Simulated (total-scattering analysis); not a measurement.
# Glassy 74SiO₂–26MgO (mol %): neutron diffraction with two isotopes of Mg

Glassy 74SiO₂–26MgO (mol %) at 300 K, in a periodic box of 600 atoms; classical molecular dynamics, Morse and Coulomb pair potential with partial charges (Pedone, Malavasi, Menziani, Cormack and Segre, J. Phys. Chem. B 110, 11780 (2006)). The density is 2.48 g/cm³. All curves are averages over 8.4 ps. How it was made: 600 atoms placed at random at 2.35 g/cm³, melted at 4000 K for 8 ps, cooled at 100 K/ps. So fast a quench leaves no time for crystals. F(Q) was worked out twice from the same atoms, with all Mg as ²⁴Mg and as ²⁵Mg.

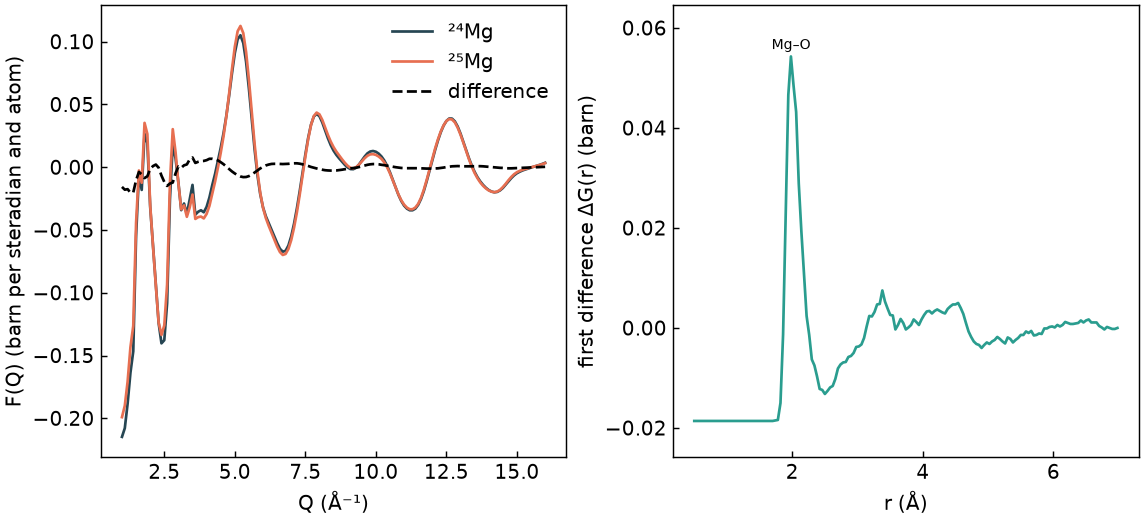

²⁴Mg scatters neutrons with a length of 5.49 fm, ²⁵Mg with 3.62 fm. All other atoms scatter as before, so in the difference of the two F(Q) every pair without Mg cancels. What is left weighs Mg–O with 70 %, Mg–Si with 21 % and Mg–Mg with 8 %. The right panel shows the same difference by distance, taken straight from the pair functions: a peak at 1.98 Å for Mg–O.

Values given without a source come from calculations.

Cost of the run (LAMMPS, dynamics of 30102 steps in all, Mg19Si54O127, 600 atoms): 78 s of wall time on 1 thread of Intel Xeon Platinum 8488C (Sapphire Rapids), shared host.
